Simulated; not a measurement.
Run report: C$_{13}$H$_{14}$Hf, single-point calculation

The run: single-point calculation of C$_{13}$H$_{14}$Hf (Hf(C7H7)(C5H4Me)). Method and program: RKS PBE0-D4/def2-TZVP.

The geometry comes from this level: PBE-D4/def2-SVP. Figures and captions count atoms from 1; the log counts them from 0 in places.

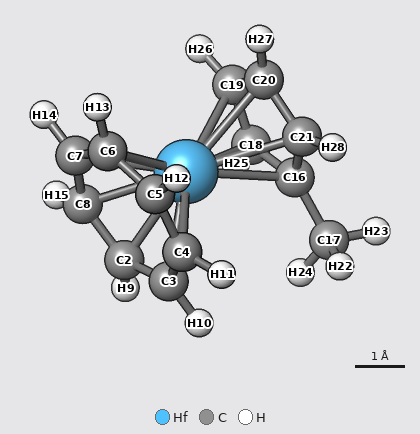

*The structure as given in the input (ball-and-stick view, seen at a tilt; atoms are numbered from 1 in the order of the input). Sticks mark near contacts.*

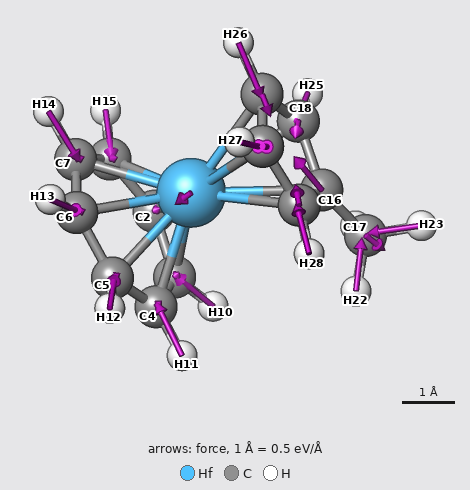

*Forces on the atoms as pink arrows (ball-and-stick view, seen at a tilt; atoms are numbered from 1 in the order of the input).*

The largest act on H10, H13, H14, H26, H27 (0.60 eV/Å); H9, H11 (0.60 eV/Å); H12, H15, H25, H28 (0.59 eV/Å); H23 (0.54 eV/Å), among others. The geometry is not a stationary point of this energy.

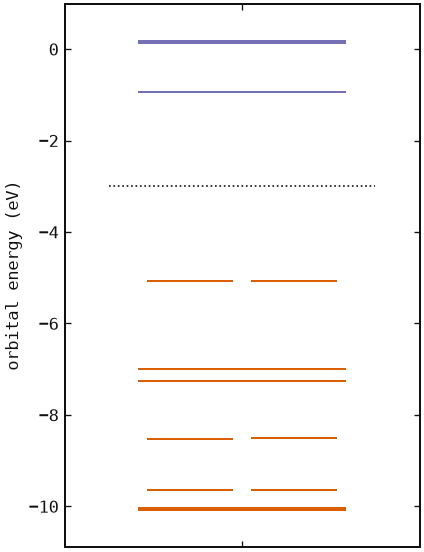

*Orbital energies near the frontier; the dotted line parts filled from empty levels, and levels within 0.02 eV of each other stand side by side.*

Highest filled −5.06 eV, lowest empty −0.94 eV, 4.12 eV apart.

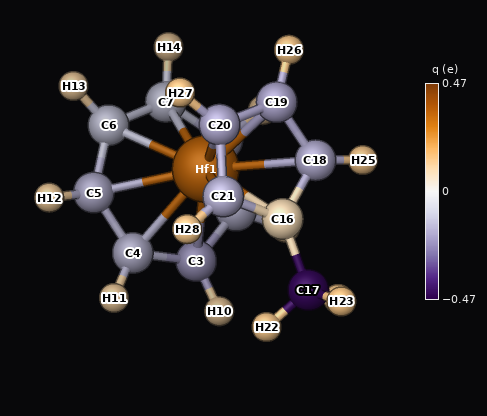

*Mulliken charges, as the colour of each atom (ball-and-stick view, seen at a tilt; atoms are numbered from 1 in the order of the input; Mulliken charges depend strongly on the basis).*

By element: Hf +0.34, C −0.44 to +0.09 and H +0.11 to +0.15 e.

These pictures come from the run below.

### Input file
```yaml
crystal:
  periodic: [false, false, false]
  atoms:
    - {symbol: Hf, position_ang: [0.052490, 0.439730, 0.225804]}
    - {symbol: C, position_ang: [-1.384385, -0.515937, 1.790259]}
    - {symbol: C, position_ang: [-0.179572, -1.305373, 1.743749]}
    - {symbol: C, position_ang: [1.189483, -0.857945, 1.790448]}
    - {symbol: C, position_ang: [1.691400, 0.488478, 1.890992]}
    - {symbol: C, position_ang: [0.948694, 1.720343, 1.970192]}
    - {symbol: C, position_ang: [-0.478698, 1.909952, 1.970228]}
    - {symbol: C, position_ang: [-1.517289, 0.914763, 1.891084]}
    - {symbol: H, position_ang: [-2.321921, -1.071729, 1.642031]}
    - {symbol: H, position_ang: [-0.322460, -2.380869, 1.561810]}
    - {symbol: H, position_ang: [1.949398, -1.639228, 1.642092]}
    - {symbol: H, position_ang: [2.782956, 0.596393, 1.810922]}
    - {symbol: H, position_ang: [1.550724, 2.640765, 1.945797]}
    - {symbol: H, position_ang: [-0.819528, 2.955640, 1.945740]}
    - {symbol: H, position_ang: [-2.542790, 1.304009, 1.811113]}
    - {symbol: C, position_ang: [-0.102544, -0.869144, -1.923448]}
    - {symbol: C, position_ang: [-0.282200, -2.360384, -1.958466]}
    - {symbol: C, position_ang: [-1.145603, 0.115585, -1.948791]}
    - {symbol: C, position_ang: [-0.547521, 1.416142, -1.991809]}
    - {symbol: C, position_ang: [0.872319, 1.245166, -1.990166]}
    - {symbol: C, position_ang: [1.144511, -0.160176, -1.946009]}
    - {symbol: H, position_ang: [0.555077, -2.885889, -1.458662]}
    - {symbol: H, position_ang: [-0.323480, -2.726144, -3.007518]}
    - {symbol: H, position_ang: [-1.223066, -2.671467, -1.463455]}
    - {symbol: H, position_ang: [-2.222430, -0.099143, -1.948541]}
    - {symbol: H, position_ang: [-1.083999, 2.373181, -2.027660]}
    - {symbol: H, position_ang: [1.620748, 2.047470, -2.024479]}
    - {symbol: H, position_ang: [2.139674, -0.624189, -1.943248]}
basis:
  gaussian: {orbitals: def2-TZVP, initial_orbitals: start.molden}
hamiltonian: {xc: pbe0, dispersion: d4}
scf: {omitted_lower_state_checks: [starts]}
output: {forces: true, orbitals: {seedname: orbitals}}
```

Launched with:
```bash
dft run in.yaml --threads 4 --pin off --events-out ev --progress --plain --max-ram 6963MiB
```

### What the program printed
```
Functional definition: PBE0
  name "PBE0"
  cite "Adamo & Barone, J. Chem. Phys. 110, 6158 (1999) doi:10.1063/1.478522"
  cite "Perdew, Burke & Ernzerhof, Phys. Rev. Lett. 77, 3865 (1996) doi:10.1103/PhysRevLett.77.3865"
  parent pbe
  parameter a = 0.25
  parameter kappa = 0.804
  parameter beta = 0.06672455060314922
  exchange = (1 - a)*pbe_x(kappa = kappa, mu = beta*pi^2/3) + a*exact_x
  correlation = pbe_c(beta = beta)
these checks for a lower state are left out or cut short: starts
3349 factors; their error is unknown
mean field evaluation 1: about -14998.5025 eV, gradient 1.8e2 eV
mean field evaluation 2: about -15005.3227 eV, gradient 5.9e0 eV
mean field evaluation 4: about -15005.3961 eV, gradient 8.7e-1 eV
mean field evaluation 8: about -15005.3973 eV, gradient 1.6e-5 eV
mean field -15005.39725419 eV, -551.4381780681 hartree, gradient 1.6e-5 eV, S^2 0.000000; 0 other end points of the search recorded, 0 dependent functions left out
the calculation of the forces begins
reference -15005.39730084 eV, -551.4381797824 hartree; 52, 52 occupied and 475, 475 virtual orbitals, 3349 factors
Total energy: -15006.18833675 eV, -551.4672498156 hartree
Atom 0 at     0.052490     0.439730     0.225804 Å, force    -0.006182    -0.048424     0.222294 eV/Å
Atom 1 at    -1.384385    -0.515937     1.790259 Å, force     0.025553     0.021376    -0.082646 eV/Å
Atom 2 at    -0.179572    -1.305373     1.743749 Å, force     0.004800     0.033379    -0.077308 eV/Å
Atom 3 at     1.189483    -0.857945     1.790448 Å, force    -0.019329     0.027351    -0.082365 eV/Å
Atom 4 at     1.691400     0.488478     1.890992 Å, force    -0.022905    -0.001119    -0.089699 eV/Å
Atom 5 at     0.948694     1.720343     1.970192 Å, force    -0.003961    -0.016038    -0.095785 eV/Å
Atom 6 at    -0.478698     1.909952     1.970228 Å, force    -0.000282    -0.016815    -0.096046 eV/Å
Atom 7 at    -1.517289     0.914763     1.891084 Å, force     0.022166    -0.006683    -0.089939 eV/Å
Atom 8 at    -2.321921    -1.071729     1.642031 Å, force     0.507839     0.307431     0.056702 eV/Å
Atom 9 at    -0.322460    -2.380869     1.561810 Å, force     0.078561     0.591148     0.077852 eV/Å
Atom 10 at     1.949398    -1.639228     1.642092 Å, force    -0.410060     0.429321     0.056840 eV/Å
Atom 11 at     2.782956     0.596393     1.810922 Å, force    -0.590840    -0.058699     0.018681 eV/Å
Atom 12 at     1.550724     2.640765     1.945797 Å, force    -0.329152    -0.504877    -0.012357 eV/Å
Atom 13 at    -0.819528     2.955640     1.945740 Å, force     0.185950    -0.573384    -0.012352 eV/Å
Atom 14 at    -2.542790     1.304009     1.811113 Å, force     0.554902    -0.211111     0.018552 eV/Å
Atom 15 at    -0.102544    -0.869144    -1.923448 Å, force     0.063145     0.531326    -0.022005 eV/Å
Atom 16 at    -0.282200    -2.360384    -1.958466 Å, force    -0.034376    -0.283270    -0.046807 eV/Å
Atom 17 at    -1.145603     0.115585    -1.948791 Å, force     0.273390     0.003337     0.017569 eV/Å
Atom 18 at    -0.547521     1.416142    -1.991809 Å, force     0.130973    -0.201129     0.018098 eV/Å
Atom 19 at     0.872319     1.245166    -1.990166 Å, force    -0.174888    -0.164518     0.018610 eV/Å
Atom 20 at     1.144511    -0.160176    -1.946009 Å, force    -0.264242     0.069371     0.016391 eV/Å
Atom 21 at     0.555077    -2.885889    -1.458662 Å, force    -0.393764     0.282689    -0.224346 eV/Å
Atom 22 at    -0.323480    -2.726144    -3.007518 Å, force     0.023112     0.202331     0.503012 eV/Å
Atom 23 at    -1.223066    -2.671467    -1.463455 Å, force     0.451686     0.181219    -0.222435 eV/Å
Atom 24 at    -2.222430    -0.099143    -1.948541 Å, force     0.579856     0.119607     0.026067 eV/Å
Atom 25 at    -1.083999     2.373181    -2.027660 Å, force     0.294552    -0.525986     0.039758 eV/Å
Atom 26 at     1.620748     2.047470    -2.024479 Å, force    -0.411152    -0.440923     0.038989 eV/Å
Atom 27 at     2.139674    -0.624189    -1.943248 Å, force    -0.535354     0.253089     0.024675 eV/Å
Dipole moment:    -0.003642    -0.033961    -0.528706 e Å
Checks for a lower state left out: starts
```

### Results in brief

```json
{"quantity": "outcome", "value": "converged"}
{"quantity": "total energy", "value": "−15006.1883 eV"}
{"quantity": "mean-field energy", "value": "−15005.3973 eV"}
{"quantity": "dispersion energy", "value": "−0.7910 eV"}
{"quantity": "SCF solution under orbital rotations", "value": "stable"}
{"quantity": "HOMO", "value": "−5.06 eV"}
{"quantity": "LUMO", "value": "−0.94 eV"}
{"quantity": "largest force (length of the vector)", "value": "0.604 eV/Å"}
{"quantity": "dipole moment", "value": "2.54 D"}
{"quantity": "hardware", "value": "4 threads of Arm Neoverse V1, 23 GiB of memory available, shared host"}
{"quantity": "wall time", "value": "63 s (CPU time 4.1 min)"}
{"quantity": "peak memory", "value": "3.5 GiB"}
```
